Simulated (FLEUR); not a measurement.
# Magnetic state of Mn2Ga2S5 from several starts, part 2 of 3

A self-consistent run ends on one state, which hangs on the start. Several orders of Mn2Ga2S5 are started in FLEUR and their energies compared.

FLEUR MaX-R8.1; PBE with U = 4 eV on Mn d; all-electron FLAPW, Dirac cores, scalar-relativistic bands.

So far. Step 2 (Order 1, typed as ferro ++): After 26 cycles the largest moment stands at 4.70 μB.

## Step 3: Run 2 (antiferro +-)

An opposed order shows whether neighbours prefer unlike signs.

inp.xml

```
<?xml version="1.0" encoding="UTF-8" standalone="no"?>
<fleurInput fleurInputVersion="0.39">
   <comment>
      Mn2Ga2S5
   </comment>
   <calculationSetup>
      <cutoffs Kmax="4.4" Gmax="13.2" GmaxXC="13.2" numbands="0"/>
      <scfLoop itmax="120" minDistance="0.0001" maxIterBroyd="15" imix="Anderson" alpha="0.05" precondParam="0.0" spinf="2.0" sdNocoIR="T"/>
      <coreElectrons ctail="T" frcor="F" kcrel="0" coretail_lmax="0"/>
      <xcFunctional name="pbe" relativisticCorrections="F"/>
      <magnetism jspins="2"/>
      <soc l_soc="F" theta="0.0" phi="0.0" spav="F"/>
      <expertModes spex="0" secvar="F"/>
      <geometryOptimization l_f="F" forcealpha="1.0" forcemix="BFGS" epsdisp="0.00001" epsforce="0.00001"/>
      <ldaU l_linMix="F" mixParam="0.05" spinf="1.0"/>
   </calculationSetup>
   <cell>
      <bzIntegration valenceElectrons="86.0" mode="hist" fermiSmearingEnergy="0.00183747">
         <kPointListSelection listName="default-1"/>
         <xi:include xmlns:xi="http://www.w3.org/2001/XInclude" href="kpts.xml"> </xi:include>
      </bzIntegration>
      <xi:include xmlns:xi="http://www.w3.org/2001/XInclude" href="sym.xml"> </xi:include>
      <bulkLattice scale="1.0">
         <bravaisMatrix>
            <row-1>    7.0448129912807396     0.0000000000377945     0.0000000000000000</row-1>
            <row-2>   -3.5224064956876129     6.1009870153455434     0.0000000000000000</row-2>
            <row-3>    0.0000000000000000     0.0000000000000000    28.9760323836046148</row-3>
         </bravaisMatrix>
      </bulkLattice>
   </cell>
   <atomSpecies>
      <species name="Manganese 4.501" element="Mn" atomicNumber="25">
         <mtSphere radius="2.8" gridPoints="925" logIncrement="0.013"/>
         <atomicCutoffs lmax="10" lnonsphr="8"/>
         <electronConfig flipSpins="F">
            <coreConfig>(1s1/2) (2s1/2) (2p1/2) (2p3/2)</coreConfig>
            <valenceConfig>(3s1/2) (3p1/2) (3p3/2) (4s1/2) (3d3/2) (3d5/2)</valenceConfig>
            <stateOccupation state="(3d3/2)" spinUp="1.7505" spinDown="0.2495"/>
            <stateOccupation state="(3d5/2)" spinUp="3.0" spinDown="0.0"/>
         </electronConfig>
         <energyParameters s="4" p="4" d="3" f="4"/>
         <ldaU l="2" U="4.0" J="0.0" l_amf="F"/>
         <lo type="SCLO" l="0" n="3" eDeriv="0"/>
         <lo type="SCLO" l="1" n="3" eDeriv="0"/>
      </species>
      <species name="Manganese -4.501" element="Mn" atomicNumber="25">
         <mtSphere radius="2.8" gridPoints="925" logIncrement="0.013"/>
         <atomicCutoffs lmax="10" lnonsphr="8"/>
         <electronConfig flipSpins="F">
            <coreConfig>(1s1/2) (2s1/2) (2p1/2) (2p3/2)</coreConfig>
            <valenceConfig>(3s1/2) (3p1/2) (3p3/2) (4s1/2) (3d3/2) (3d5/2)</valenceConfig>
            <stateOccupation state="(3d3/2)" spinUp="0.2495" spinDown="1.7505"/>
            <stateOccupation state="(3d5/2)" spinUp="0.0" spinDown="3.0"/>
         </electronConfig>
         <energyParameters s="4" p="4" d="3" f="4"/>
         <ldaU l="2" U="4.0" J="0.0" l_amf="F"/>
         <lo type="SCLO" l="0" n="3" eDeriv="0"/>
         <lo type="SCLO" l="1" n="3" eDeriv="0"/>
      </species>
      <species name="Gallium (Ga)" element="Ga" atomicNumber="31">
         <mtSphere radius="2.49" gridPoints="823" logIncrement="0.015"/>
         <atomicCutoffs lmax="10" lnonsphr="8"/>
         <electronConfig flipSpins="F">
            <coreConfig>(1s1/2) (2s1/2) (2p1/2) (2p3/2) (3s1/2) (3p1/2) (3p3/2)</coreConfig>
            <valenceConfig>(4s1/2) (3d3/2) (3d5/2) (4p1/2) (4p3/2)</valenceConfig>
            <stateOccupation state="(4p1/2)" spinUp="0.166667" spinDown="0.166667"/>
            <stateOccupation state="(4p3/2)" spinUp="0.333333" spinDown="0.333333"/>
         </electronConfig>
         <energyParameters s="4" p="4" d="3" f="4"/>
      </species>
      <species name="Sulfur (S)" element="S" atomicNumber="16">
         <mtSphere radius="1.62" gridPoints="537" logIncrement="0.021"/>
         <atomicCutoffs lmax="6" lnonsphr="4"/>
         <electronConfig flipSpins="F">
            <coreConfig>(1s1/2) (2s1/2) (2p1/2) (2p3/2)</coreConfig>
            <valenceConfig>(3s1/2) (3p1/2) (3p3/2)</valenceConfig>
            <stateOccupation state="(3p1/2)" spinUp="0.666667" spinDown="0.666667"/>
            <stateOccupation state="(3p3/2)" spinUp="1.333333" spinDown="1.333333"/>
         </electronConfig>
         <energyParameters s="3" p="3" d="3" f="4"/>
      </species>
   </atomSpecies>
   <atomGroups>
      <atomGroup species="Manganese 4.501">
         <relPos label="                   1">1.000/3.000 -1.000/3.000 .4018990000</relPos>
         <force calculate="T" relaxXYZ="TTT"/>
      </atomGroup>
      <atomGroup species="Manganese -4.501">
         <relPos label="                   2">-1.000/3.000 1.000/3.000 -.4018990000</relPos>
         <force calculate="T" relaxXYZ="TTT"/>
      </atomGroup>
      <atomGroup species="Gallium (Ga)">
         <relPos label="                   3">1.000/3.000 -1.000/3.000 -.1713960000</relPos>
         <force calculate="T" relaxXYZ="TTT"/>
      </atomGroup>
      <atomGroup species="Gallium (Ga)">
         <relPos label="                   4">-1.000/3.000 1.000/3.000 .1713960000</relPos>
         <force calculate="T" relaxXYZ="TTT"/>
      </atomGroup>
      <atomGroup species="Sulfur (S)">
         <relPos label="                   5">.0000000000 .0000000000 1.000/2.000</relPos>
         <force calculate="T" relaxXYZ="TTT"/>
      </atomGroup>
      <atomGroup species="Sulfur (S)">
         <relPos label="                   6">1.000/3.000 -1.000/3.000 -.3168900000</relPos>
         <force calculate="T" relaxXYZ="TTT"/>
      </atomGroup>
      <atomGroup species="Sulfur (S)">
         <relPos label="                   7">-1.000/3.000 1.000/3.000 .3168900000</relPos>
         <force calculate="T" relaxXYZ="TTT"/>
      </atomGroup>
      <atomGroup species="Sulfur (S)">
         <relPos label="                   8">1.000/3.000 -1.000/3.000 .1058920000</relPos>
         <force calculate="T" relaxXYZ="TTT"/>
      </atomGroup>
      <atomGroup species="Sulfur (S)">
         <relPos label="                   9">-1.000/3.000 1.000/3.000 -.1058920000</relPos>
         <force calculate="T" relaxXYZ="TTT"/>
      </atomGroup>
   </atomGroups>
   <output dos="F" band="F" slice="F">
      <bandDOS minEnergy="-.5*Htr" maxEnergy="0.5*Htr" sigma="0.015" storeEVData="T"/>
      <plotting iplot="0" polar="F">
         <plot TwoD="T" vec1="  1.0  0.0  0.0" vec2="  0.0  1.0  0.0" vec3="  0.0  0.0  1.0" zero="  0.0  0.0  0.0" file="plot"/>
      </plotting>
      <moessbauerParams electricFieldGradient="F" isomerShift="F" coreHyperfine="F" valenceHyperfine="F"/>
   </output>
</fleurInput>
```

crystal.txt

```
Mn2Ga2S5
&input film=F cartesian=F /
3.72795449011  0.00000000002  0.00000000000
-1.86397724508  3.22850329258  0.00000000000
0.00000000000  0.00000000000  15.33345600000
1.8897261246
1.0 1.0 1.0

9
25 0.33333333333  0.66666666667  0.40189900000 : 4.501
25 0.66666666667  0.33333333333  0.59810100000 : -4.501
31 0.33333333333  0.66666666667  0.82860400000
31 0.66666666667  0.33333333333  0.17139600000
16 0.00000000000  0.00000000000  0.50000000000
16 0.33333333333  0.66666666667  0.68311000000
16 0.66666666667  0.33333333333  0.31689000000
16 0.33333333333  0.66666666667  0.10589200000
16 0.66666666667  0.33333333333  0.89410800000

&kpt div1=8 div2=8 div3=2 gamma=T /
```

On the command line:

```bash
$ OMP_NUM_THREADS=1 inpgen -f crystal.txt > inpgen.log  # inp.xml is then edited as shown
$ OMP_NUM_THREADS=1 mpirun -n 4 fleur_MPI > fleur.log
```

Output:

```text
[banner, memory and clock lines left out]
Welcome to FLEUR        (www.flapw.de)
      MaX-Release 8.1          (www.max-centre.eu)

 ========== k-point set info ==========
 Selected k-point list: default-1
 k-point list type: mesh
 8 x 8 x 2
 Number of k points: 20

 ------------Calculation Setup---------------------------
 Number of PE/node        :            4
 Number of OMP-threads    :            1
 k-points in parallel     :            4
 pe's per k-point         :            1
 No of k-point loops      :            5
 Eigenvalue solver        :       lapack
 Number of basis functions:         1876
 Approximate size of matrices (H+S) per k-point:         0.105 GB
 no density matrix found ... skipping LDA+U
 Reset of history
 Iteration:     1   Distance:       8.68997838 me/bohr^3
 Iteration:     2   Distance:       8.12414439 me/bohr^3
 Iteration:     3   Distance:       7.45110341 me/bohr^3
 Iteration:     4   Distance:       4.38695839 me/bohr^3
 Iteration:     5   Distance:       3.47775196 me/bohr^3
 Iteration:     6   Distance:       3.17769245 me/bohr^3
 Iteration:     7   Distance:       1.64023943 me/bohr^3
 Iteration:     8   Distance:       0.97114484 me/bohr^3
 Iteration:     9   Distance:       0.32253020 me/bohr^3
 Iteration:    10   Distance:       0.25072794 me/bohr^3
 Iteration:    11   Distance:       0.12504709 me/bohr^3
 Iteration:    12   Distance:       0.09599686 me/bohr^3
 Iteration:    13   Distance:       0.03399883 me/bohr^3
 Iteration:    14   Distance:       0.02140368 me/bohr^3
 Iteration:    15   Distance:       0.01843250 me/bohr^3
 Iteration:    16   Distance:       0.00446126 me/bohr^3
 Iteration:    17   Distance:       0.00388119 me/bohr^3
 Iteration:    18   Distance:       0.00301650 me/bohr^3
 Iteration:    19   Distance:       0.00189512 me/bohr^3
 Iteration:    20   Distance:       0.00073392 me/bohr^3
 Iteration:    21   Distance:       0.00046426 me/bohr^3
 Iteration:    22   Distance:       0.00031256 me/bohr^3
 Iteration:    23   Distance:       0.00018154 me/bohr^3
 Iteration:    24   Distance:       0.00007885 me/bohr^3

 ********************************************************************
 Run finished successfully
 Stop message:
   all done
 ********************************************************************

--- out.xml (last complete iteration) ---
<iteration numberForCurrentRun="   24" overallNumber="   24">
         [... left out ...]
         <bandgap value="0.4744360449" units="eV"/>
         <sumValenceSingleParticleEnergies value="-36.2865872518" units="Htr"/>
         <FermiEnergy value="0.2177978593" units="Htr"/>
         <valenceDensity>
            <mtCharges spin="1">
               <mtCharge atomType="1" total="9.5229112" s="1.2407249" p="3.2958350" d="4.9286450" f="0.0431556"/>
               <mtCharge atomType="2" total="4.8788027" s="1.1945115" p="3.2591376" d="0.3666362" f="0.0430342"/>
               <mtCharge atomType="3" total="5.9552258" s="0.4529901" p="0.4467717" d="5.0257785" f="0.0213736"/>
               <mtCharge atomType="4" total="5.9721986" s="0.4599379" p="0.4542178" d="5.0275104" f="0.0220260"/>
               <mtCharge atomType="5" total="1.2712108" s="0.4721905" p="0.7930789" d="0.0056780" f="0.0002357"/>
               <mtCharge atomType="6" total="1.2629066" s="0.4688112" p="0.7890324" d="0.0047746" f="0.0002486"/>
               <mtCharge atomType="7" total="1.2912025" s="0.4785349" p="0.8030316" d="0.0090641" f="0.0005018"/>
               <mtCharge atomType="8" total="1.2640570" s="0.4832681" p="0.7741288" d="0.0063752" f="0.0002485"/>
               <mtCharge atomType="9" total="1.2552889" s="0.4827687" p="0.7660172" d="0.0062219" f="0.0002447"/>
            </mtCharges>
            <mtCharges spin="2">
               <mtCharge atomType="1" total="4.8788027" s="1.1945115" p="3.2591376" d="0.3666362" f="0.0430342"/>
               <mtCharge atomType="2" total="9.5229112" s="1.2407249" p="3.2958350" d="4.9286450" f="0.0431556"/>
               <mtCharge atomType="3" total="5.9721986" s="0.4599379" p="0.4542178" d="5.0275104" f="0.0220260"/>
               <mtCharge atomType="4" total="5.9552258" s="0.4529901" p="0.4467717" d="5.0257785" f="0.0213736"/>
               <mtCharge atomType="5" total="1.2712108" s="0.4721905" p="0.7930789" d="0.0056780" f="0.0002357"/>
               <mtCharge atomType="6" total="1.2912025" s="0.4785349" p="0.8030316" d="0.0090641" f="0.0005018"/>
               <mtCharge atomType="7" total="1.2629066" s="0.4688112" p="0.7890324" d="0.0047746" f="0.0002486"/>
               <mtCharge atomType="8" total="1.2552889" s="0.4827687" p="0.7660172" d="0.0062219" f="0.0002447"/>
               <mtCharge atomType="9" total="1.2640570" s="0.4832681" p="0.7741288" d="0.0063752" f="0.0002485"/>
            </mtCharges>
            <spinDependentCharge spin="1" total="43.0000000" interstitial="10.3261960" mtSpheres="32.6738040"/>
            <spinDependentCharge spin="2" total="43.0000000" interstitial="10.3261960" mtSpheres="32.6738040"/>
            <totalCharge value="85.9999999999"/>
         </valenceDensity>
         [... left out ...]
         <magneticMomentsInMTSpheres units="muBohr">
            <globalMagMoment atomType="1" vec="0.00000   0.00000   4.64411"/>
            <localMagMoment atomType="1" vec="0.00000   0.00000   4.64411"/>
            <globalMagMoment atomType="2" vec="0.00000   0.00000  -4.64411"/>
            <localMagMoment atomType="2" vec="0.00000   0.00000  -4.64411"/>
            <globalMagMoment atomType="3" vec="0.00000   0.00000  -0.01697"/>
            <localMagMoment atomType="3" vec="0.00000   0.00000  -0.01697"/>
            <globalMagMoment atomType="4" vec="0.00000   0.00000   0.01697"/>
            <localMagMoment atomType="4" vec="0.00000   0.00000   0.01697"/>
            <globalMagMoment atomType="5" vec="0.00000   0.00000   0.00000"/>
            <localMagMoment atomType="5" vec="0.00000   0.00000   0.00000"/>
            <globalMagMoment atomType="6" vec="0.00000   0.00000  -0.02829"/>
            <localMagMoment atomType="6" vec="0.00000   0.00000  -0.02829"/>
            <globalMagMoment atomType="7" vec="0.00000   0.00000   0.02829"/>
            <localMagMoment atomType="7" vec="0.00000   0.00000   0.02829"/>
            <globalMagMoment atomType="8" vec="0.00000   0.00000   0.00877"/>
            <localMagMoment atomType="8" vec="0.00000   0.00000   0.00877"/>
            <globalMagMoment atomType="9" vec="0.00000   0.00000  -0.00877"/>
            <localMagMoment atomType="9" vec="0.00000   0.00000  -0.00877"/>
         </magneticMomentsInMTSpheres>
         [... left out ...]
         <totalEnergy value="    -8201.6629850456" units="Htr">
            <sumOfEigenvalues value="    -4697.7625081462">
               <coreElectrons value="-4661.4759208944"/>
               <valenceElectrons value="-36.2865872518"/>
            </sumOfEigenvalues>
            <densityCoulombPotentialIntegral value="-12515.1219188521"/>
            <densityEffectivePotentialIntegral value="-13013.7952685866"/>
            <chargeDenXCDenIntegral value="-384.4853728632"/>
            <FockExchangeEnergyValence value="0.0000000000"/>
            <FockExchangeEnergyCore value="0.0000000000"/>
         [... left out ...]
            <dftUCorrection value="-0.7211160605"/>
            <tkbTimesEntropy value="0.0000074501"/>
            <freeEnergy value="-8201.6629924957"/>
            <extrapolationTo0K value="-8201.6629887707"/>
         </totalEnergy>
         <ldaUDensityMatrix>
            <densityMatrixFor spin="1" atomType="1" uIndex="1" l="2" U="4.00000000" J="0.00000000">
               (+0.98253,+0.00000) (+0.00000,+0.00000) (+0.00000,+0.00000) (+0.00020,-0.01886) (+0.00000,+0.00000)
               (+0.00000,+0.00000) (+0.99814,+0.00000) (+0.00000,+0.00000) (+0.00000,+0.00000) (+0.00020,+0.01886)
[... rest left out ...]
```

Wall time 27 min (4 MPI ranks of Arm Neoverse V1, shared host); peak memory 1.2 GiB; 1.8 h of CPU time.

Spin moment in the muffin-tin sphere by atom:

```
atom  spin moment in the muffin-tin sphere (μB)
 Mn1                                       4.64
 Mn2                                      -4.64
 Ga3                                      -0.02
 Ga4                                       0.02
  S5                                       0.00
  S6                                      -0.03
  S7                                       0.03
  S8                                       0.01
  S9                                      -0.01
```

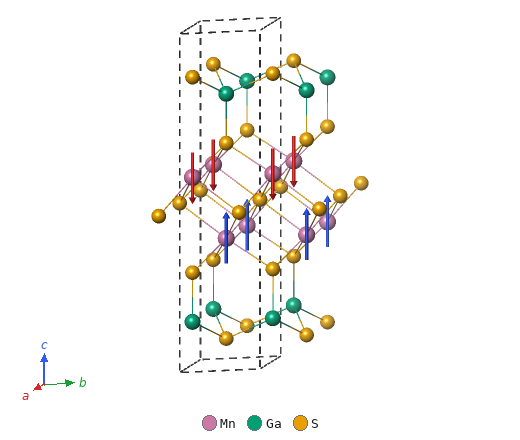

Spin moment in the muffin-tin sphere as arrows, the longest 4.64 μB. Up and down stand for the sign. Arrows give size and sign along the axis of quantisation, drawn up and down the page. The two directions have two colours. 2×2×1 cells are drawn. Some periodic images of atoms are drawn too.

Numbers from this step:

```
free energy                                                       : -223178.6195 eV
program's band gap on this mesh (in a metal only a level spacing) : 0.4744 eV
magnetization                                                     : 0 μB
final state                                                       : antiferromagnetic
```

It lies 21.5 meV a seeded atom under the first start, and its largest moment is 4.64 μB against 4.70 μB.

[end of part 2 of 3]

[Logs and program files are shortened in this print: banners, set-up blocks, solver, clock and traceback lines can be left out without a mark of their own.]

[Logs are printed without paths, hosts, clocks, repeated set-up lines and the standing remarks that a program may print on its own settings, such as how far it seeks lower states.]

[Hosts, paths, dates, database ids (printed as entryN), source tags and the programs' standing remarks are cut or masked in the printed files.]

[Where a cell is said to come from a database of computed structures, the database is the Materials Project.]
